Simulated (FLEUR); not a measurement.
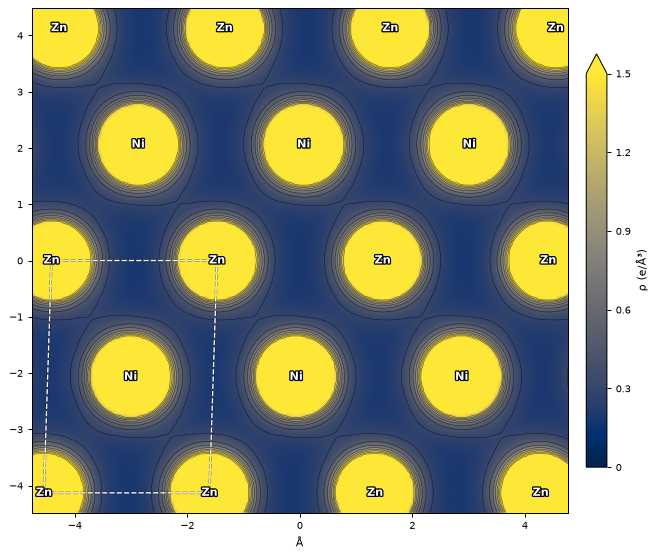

Figure. ZnNi. Total electron density on the (11̄0) plane of the conventional cell.

Space group P-1; changed on purpose from its base cell (cell strained at random at fixed volume).

Level of theory: Kohn-Sham DFT of a periodic cell, PBEsol, spin-orbit coupling, all-electron (FLEUR).

Question: Interpret the plot.

Answer:
- The section cuts through Zn and Ni sites.
- Zn–Ni (2.50 Å): ρ at the midpoint is about 0.3 e/Å³.
- Zn–Ni (2.58 Å): ρ at the midpoint is about 0.27 e/Å³.
- Between the atoms the lowest density in this plane is 0.19 e/Å³.

Cost: the PBEsol single point with spin-orbit coupling behind this (2 atoms in its input) took 8 min of wall time on one thread of Intel Xeon 6975P-C (Granite Rapids). The host was shared, so the time is rough.
